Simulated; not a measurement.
## Cu2O (Cuprite): G0W0 under other settings

Aim: change settings of a G0W0 run on Cu2O (Cuprite) and see what moves.

Main program and level: unnamed code; G0W0 on LDA, plane waves, PAW.

The database entry behind the starting cell differs from later determinations by our own check (0.1 to 0.3 % short, probably kX units), so it need not match the best structure at ambient conditions.

In doubt: one-shot GW on d or f shells is unsure, so the values of those runs are not to be relied on.

### Step 1. The structure

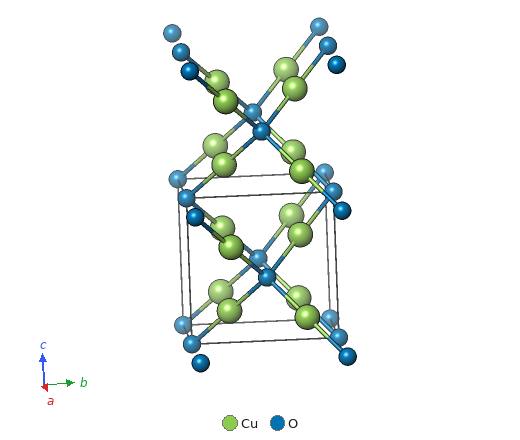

Start, viewed slightly off an axis; copper green, oxygen blue. 2×1×2 cells are drawn. Bonds to atoms that aren't drawn are left out. Some periodic images of atoms are drawn too.

The cell and positions come from the Crystallography Open Database and are kept as given unless a step says otherwise. The default PAW set here is soft_2. Its files were made with PBE.

### Step 2. The base run: 4×4×4 mesh, 284 empty bands, screening to 138 eV

Now the one-shot GW correction: screening in the RPA, then the self-energy of the levels asked for.

File input.yaml:

```yaml
crystal:
  lattice:
    - [4.26, 0.0, 0.0]
    - [0.0, 4.26, 0.0]
    - [0.0, 0.0, 4.26]
  atoms:
    - { symbol: Cu, position: [0.25, 0.25, 0.25] }
    - { symbol: Cu, position: [0.25, 0.75, 0.75] }
    - { symbol: Cu, position: [0.75, 0.75, 0.25] }
    - { symbol: Cu, position: [0.75, 0.25, 0.75] }
    - { symbol: O, position: [0.0, 0.0, 0.0] }
    - { symbol: O, position: [0.5, 0.5, 0.5] }
kpoints:
  mp_grid: { grid: [4, 4, 4] }
hamiltonian:
  xc: lda
scf:
  occupations: { method: fixed }
gw:
  n_empty_bands: 284
  ecut_chi: 138
  qp_bands: [v2, c2]
  qp_kpoints: band_edges
  screening: { model: contour_deformation }
```

The run is started by

```bash
$ dft run input.yaml --threads 3 --pin off --max-ram 92160MiB --backend cuda --events-out ev --progress --plain --runs-dir out --devices 1 --max-vram 13GiB  # rebuilt from the run's record
```

Numbers of over 12 decimals in the logs are rounded to 6 here.

Log:

```text
GPUs: using 1 of 1 available (devices: 1).
Engine: dft, x86_64-unknown-linux-gnu
Pseudopotentials: kind: paw
Pseudopotential: Cu, paw, valence charge 19, recommended cutoff 420 eV (normal), Cu.paw
Pseudopotential: O, paw, valence charge 6, recommended cutoff 420 eV (normal), O.paw
Functional definition: SPW92
  exchange = slater_x
  correlation = pw_c
device memory: the entry about to start is reckoned to put 1.6 GiB on a device that reports 58.2 GiB free (of which the cap on the GPU budget leaves the run 13.0 GiB)
GPU FFT provider: cuFFT
GPU libraries: cuBLAS 13.8.2, cuFFT 12.4.0, cuSOLVER 12.3.4
Crystal: 6 atoms, lattice volume = 77.309 Å³
Basis set: ecut = 420 eV, 1503 PW (Γ)
Bands: 53, of which v1, the nominal top of the filled ones, is band 44 counted from 1 (43 counted from 0)
Symmetry: 48 space group operations
Space group: Pn-3m (ITA 224), of the structure as read, at distance tolerance 4.3e-5 Å
k-points: 10 of 64
Non-local potential: Cu, projectors of the file, l = 0: 3, l = 1: 2, l = 2: 3, l = 3: 1
Non-local potential: O, projectors of the file, l = 0: 2, l = 1: 2, l = 2: 1
PAW form: soft (Blöchl's): semilocal exchange-correlation on the pseudo side does not see the compensation charge
PAW frozen core: Cu, regenerated for the run's functional, and the local potential with it (the file was generated under x = pbe(κ = 0.804, μ = 0.219515), c = pbe(β = 0.066725))
PAW frozen core: O, regenerated for the run's functional, and the local potential with it (the file was generated under x = pbe(κ = 0.804, μ = 0.219515), c = pbe(β = 0.066725))
PAW one-centre angular grid: Cu, 590 points (default); XC on 64 Gauss nodes
PAW one-centre angular grid: O, 110 points (default); XC on 64 Gauss nodes
Initial density: superposition of atomic densities (neutral atoms: chi_scale 0, normalization atom), corrected by the library's trained network
Initial wavefunctions: pseudopotential atomic-orbital guess
GPU buffer pool allocated for 27000 grid points (all kernels)
GPU transforms: local potential and band sums: pruned to the plane-wave sphere, on 30×30×30
Functional: x = slater, c = lda
SCF iter   1: F=—  HF=-27330.521978 eV  |F-HF|=—  |Δ(HF+E_count)|=         —  Δρ=2.32e-2  dr2=2.48e-1  ethr=1.77e-3  ⟨swp⟩=4.8  Hψ=1717  notcnv=0  defer=61
preconditioner: auto → Resta (q_TF=auto, 2.788 Å⁻¹)  ε∞=11.2  [insulator: Δε(μ)=0.528 eV  Ē_g=9.880 eV  n_scr=26 (ndim 8)  ℏωp=31.6 eV  f_vac=0.023  ε∞_Penn≈11.2]
SCF iter   2: F=—  HF=-27330.482904 eV  |F-HF|=—  |Δ(HF+E_count)|=   3.91e-2  Δρ=1.11e-2  dr2=5.59e-2  ethr=2.82e-4  ⟨swp⟩=2.0  Hψ=898  notcnv=0  defer=63
SCF iter   3: F=—  HF=-27330.462565 eV  |F-HF|=—  |Δ(HF+E_count)|=   2.03e-2  Δρ=5.08e-3  dr2=9.51e-3  ethr=6.35e-5  ⟨swp⟩=2.1  Hψ=885  notcnv=0  defer=65
[...]
E_paw        = -6679.450967  (= ΣΔE_a)
  E_vpaw       = -1903.035078  (= ΣTr[D̂ρ^β])
  E_aug_tail   = 0.005858  (compensation charges beyond the density's cutoff)
  E_ewald      = -12250.259150
  E_core_change = 1.992483  (= ΣΔE_core)
  E_smearing   = -0.000000  (= −TS)
  E_closure    = -0.000000  (closes the sum)
  Σ components = -27330.460432   (vs F -27330.460432, Δ=0.00e0)
--- Band table (eV; the first three rows and the last of 10) ---
  k-point 0: bands = [... 40 lower, 8.9894, 10.5412, 10.5412, 10.5412, 11.0787, 11.7399, 11.7399, 18.3858, ... 5 higher]
  k-point 1: bands = [... 40 lower, 8.9992, 9.1719, 10.3877, 10.3877, 11.6062, 12.6618, 13.1196, 17.4903, ... 5 higher]
  k-point 2: bands = [... 40 lower, 9.3586, 9.3586, 10.1325, 10.1325, 12.7987, 12.7987, 14.7433, 14.7433, ... 5 higher]
  k-point 9: bands = [... 40 lower, 9.5258, 9.9741, 9.9741, 9.9741, 12.9559, 12.9559, 12.9559, 15.3829, ... 5 higher]
--- G₀W₀: contour deformation, 8 samples at zero and on the imaginary axis and 2 off it, 64 q-points, 284 empty bands' worth ---
  eigenvalues of the whole cell's RPA ε∞ on this k-mesh (on a slab, of 1 + 4πα/V) = 11.3783, 11.3783, 11.3783; static W/v taken at q = 0 is 0.087887
  bands read: the sum over 328 bands ends inside a degenerate multiplet in 2 slots, whose members it reads at an even weight; the widest, k=0: bands 328 to 330 (counted from 1) at 1/3 each
  gw.qp_kpoints: band_edges: 8 of 10 stored k-points solved, in 1 pass; an edge of the gap read off the rows below is read off those points alone
    valence top: of the k-points left out ik 4 came nearest to being solved in a further pass, in band 43 (counted from 1, as in the quasiparticle table): it holds the edge there only if its correction is more favourable than any solved in that band by at least 0.385 eV; those differ by 0.240 eV
    conduction bottom: of the k-points left out ik 4 came nearest to being solved in a further pass, in band 46 (counted from 1, as in the quasiparticle table): it holds the edge there only if its correction is more favourable than any solved in that band by at least 1.149 eV; those differ by 0.442 eV
    ik  band        ε_KS         Σx   Σc(E_QP)       V_xc       Z   E_QP_lin       E_QP  E_QP is
     0    43     10.5412   -41.0392     6.3056   -34.7248  0.6601    10.5325    10.5325  root
     0    44     10.5412   -41.0392     6.3056   -34.7248  0.6601    10.5325    10.5325  root
     0    45     11.0787   -31.0390    -1.5527   -33.4256  0.6777    11.9340    11.9127  root
     0    46     11.7399    -6.9296    -3.6208   -10.8428  0.7701    12.0346    12.0322  root
     1    43     10.3877   -40.7790     6.2923   -34.4873  0.6569    10.3883    10.3883  root
     1    44     10.3877   -40.7790     6.2923   -34.4873  0.6569    10.3883    10.3883  root
     1    45     11.6062   -28.2349    -2.0757   -31.1167  0.6849    12.4354    12.4123  root
     1    46     12.6618   -10.1361    -3.3249   -13.7890  0.7558    12.9931    12.9898  root
[...]
9    43      9.9741   -41.5416     7.1285   -34.3285  0.6467     9.8891     9.8894  root
     9    44      9.9741   -41.5416     7.1285   -34.3285  0.6467     9.8891     9.8894  root
     9    45     12.9559    -9.2536    -3.8635   -13.5911  0.7475    13.4387    13.4300  root
     9    46     12.9559    -9.2536    -3.8635   -13.5911  0.7475    13.4387    13.4300  root
[key lines of the parts left out:]
SCF converged after 8 iterations
Free energy (F): -27330.460432 eV
Fermi energy:    10.541235 eV
```

Wall time 19 s (1 × NVIDIA H100 80GB HBM3 (shared by 6 runs) with 3 threads of AMD EPYC 7R13 (Zen 3), shared host); peak memory 1.3 GiB.

Numbers from this step:

```
bands summed                                 : 328
RPA ε∞ on this mesh (eigenvalues)            : 11.38, 11.38, 11.38
plane waves in the screening matrix          : 257
q-points in the mesh                         : 64
G0W0 gap on the mesh                         : 1.380 eV
k of the valence top                         : 0, 0, 0
k of the conduction bottom                   : 0, 0, 0
starting gap on the mesh                     : 0.5375 eV
Z at the valence top                         : 0.6601
Z at the conduction bottom                   : 0.6777
least direct G0W0 gap on the computed points : 1.380 eV
```

The gap on the mesh goes from 0.54 eV to 1.38 eV, a correction of +0.84 eV. Between the two edge states, bare exchange in place of the xc potential would open the gap by 8.70 eV, and correlation takes back 7.86 eV.

### Step 3. Variant: low screening cutoff

Changes to input.yaml since step 2:

```diff
@@ -19,4 +19,4 @@
 gw:
-  n_empty_bands: 284
-  ecut_chi: 138
+  n_empty_bands: 230
+  ecut_chi: 25
   qp_bands: [v2, c2]
```

Log:

```text
GPUs: using 1 of 1 available (devices: 1).
[...]
GPU FFT provider: cuFFT
GPU libraries: cuBLAS 13.8.2, cuFFT 12.4.0, cuSOLVER 12.3.4
Crystal: 6 atoms, lattice volume = 77.309 Å³
Basis set: ecut = 420 eV, 1503 PW (Γ)
Bands: 53, of which v1, the nominal top of the filled ones, is band 44 counted from 1 (43 counted from 0)
[... 1 set-up line as in the run before ...]
[...]
k-points: 10 of 64
[...]
GPU buffer pool allocated for 27000 grid points (all kernels)
[...]
SCF iter   1: F=—  HF=-27330.521978 eV  |F-HF|=—  |Δ(HF+E_count)|=         —  Δρ=2.32e-2  dr2=2.48e-1  ethr=1.77e-3  ⟨swp⟩=4.8  Hψ=1717  notcnv=0  defer=61
[...]
SCF iter   8: F=-27330.460432 eV  HF=-27330.460432 eV  |F-HF|=3.14e-9  |Δ(HF+E_count)|=   6.67e-8  Δρ=3.90e-6  dr2=1.09e-8  ethr=1.14e-10  ⟨swp⟩=8.2  Hψ=1678  notcnv=0
SCF 1 converged in 8 iterations: F = -27330.460432 eV  dr2 = 1.09e-8
[...]
NSCF: frozen V_eff on 10 k-points
[...]
G₀W₀ screening: q 1/10
[... further progress lines ...]
SCF converged after 8 iterations
Free energy (F): -27330.460432 eV
[...]
Internal energy: -27330.460432 eV  (E = F + TS)
E sigma→0 (E₀):  -27330.460432 eV
Fermi energy:    10.541235 eV
[...]
--- Band table (eV; the first three rows and the last of 10) ---
  k-point 0: bands = [... 40 lower, 8.9894, 10.5412, 10.5412, 10.5412, 11.0787, 11.7399, 11.7399, 18.3858, ... 5 higher]
  k-point 1: bands = [... 40 lower, 8.9992, 9.1719, 10.3877, 10.3877, 11.6062, 12.6618, 13.1196, 17.4903, ... 5 higher]
  k-point 2: bands = [... 40 lower, 9.3586, 9.3586, 10.1325, 10.1325, 12.7987, 12.7987, 14.7433, 14.7433, ... 5 higher]
  k-point 9: bands = [... 40 lower, 9.5258, 9.9741, 9.9741, 9.9741, 12.9559, 12.9559, 12.9559, 15.3829, ... 5 higher]
[...]
`?` marks the rows in doubt; gw_qp.tsv's column doubts and the gw_qp event give each row's grounds
[...]
0    43     10.5412   -41.0392     5.3025   -34.7248  0.6970     9.4731     9.5293  root
     0    44     10.5412   -41.0392     5.3025   -34.7248  0.6970     9.4731     9.5293  root
     0    45     11.0787   -31.0390    -2.3553   -33.4256  0.7160    11.1101    11.1101  root
     0    46     11.7399    -6.9296    -3.4491   -10.8428  0.7729    12.2111    12.2040  root
     1    43     10.3877   -40.7790     5.3357   -34.4873  0.6936     9.3809     9.4317  root
     1    44     10.3877   -40.7790     5.3357   -34.4873  0.6936     9.3809     9.4317  root
     1    45     11.6062   -28.2349    -2.7326   -31.1167  0.7196    11.7559    11.7553  root
     1    46     12.6618   -10.1361    -3.3663   -13.7890  0.7627    12.9508    12.9484  root
[...]
6    43      9.6818   -41.1111     6.1350   -33.7920  0.6722     8.3930     8.4977  root ?
[...]
8    45     12.2929   -11.6692    -3.5905   -15.6886  0.7593    12.7281    12.7217  root
     8    46     13.8110   -14.1839    -3.8009   -18.4610  0.7278    14.2976    14.2873  root
     9    43      9.9741   -41.5416     6.0209   -34.3285  0.6809     8.6799     8.7818  root ?
     9    44      9.9741   -41.5416     6.0209   -34.3285  0.6809     8.6799     8.7818  root ?
     9    45     12.9559    -9.2536    -3.7584   -13.5911  0.7580    13.5475    13.5350  root
     9    46     12.9559    -9.2536    -3.7584   -13.5911  0.7580    13.5475    13.5350  root
```

The job ended after 12 s (1 × NVIDIA H100 80GB HBM3 (shared by 6 runs) with 3 threads; peak memory 1.1 GiB; 17 s of CPU time).

Against the base:

| setting | base | variant |
| --- | --- | --- |
| empty bands | 284 | 230 |
| screening cutoff (eV) | 138 | 25 |

| quantity | variant | base |
| --- | --- | --- |
| starting gap on the mesh | 0.538 | 0.538 |
| G0W0 gap on the mesh | 1.581 | 1.380 |
| least direct G0W0 gap on the computed points | 1.581 | 1.380 |
| Z at the valence top | 0.697 | 0.660 |
| Z at the conduction bottom | 0.716 | 0.678 |

### Step 4. Results

```json
{
 "base": "1.38 eV, 19 s",
 "low screening cutoff": "1.58 eV, 12 s"
}
```

**Reading.** Low screening cutoff: the gap moves by +0.20 eV; such settings are too crude to quote. The variant differs from the base in empty bands and screening cutoff together, so the change can't be laid to one of them. All runs here use a coarse mesh and modest cutoffs; they test settings and are not final values. The 4×4×4 mesh is coarse for this cell (its supercell is 17 Å along the shortest edge). The RPA ε∞ on it, from the LDA start, is 11.38; such meshes misread the long-range screening, most where the gap is narrow. A d shell, filled or nearly so, lies near the gap. One-shot GW converges very slowly in bands there, not always from below, and on a semilocal start the gap tends to come out low; starts rich in exact exchange can overshoot instead.

[Paths, hosts, dates, memory and timing lines, banners, echoed tables and standing remarks are left out of the program output.]

[Logs are printed without paths, hosts, clocks, repeated set-up lines and the standing remarks that a program may print on its own settings, such as how far it seeks lower states.]

[Runs of the session that timed out or met a known fault of the program may be left out.]

[Cells called generated may have been cut or substituted from an entry of the Crystallography Open Database or the Materials Project.]

[Hosts, paths, dates, database ids (printed as entryN), source tags and the programs' standing remarks are cut or masked in the printed files.]
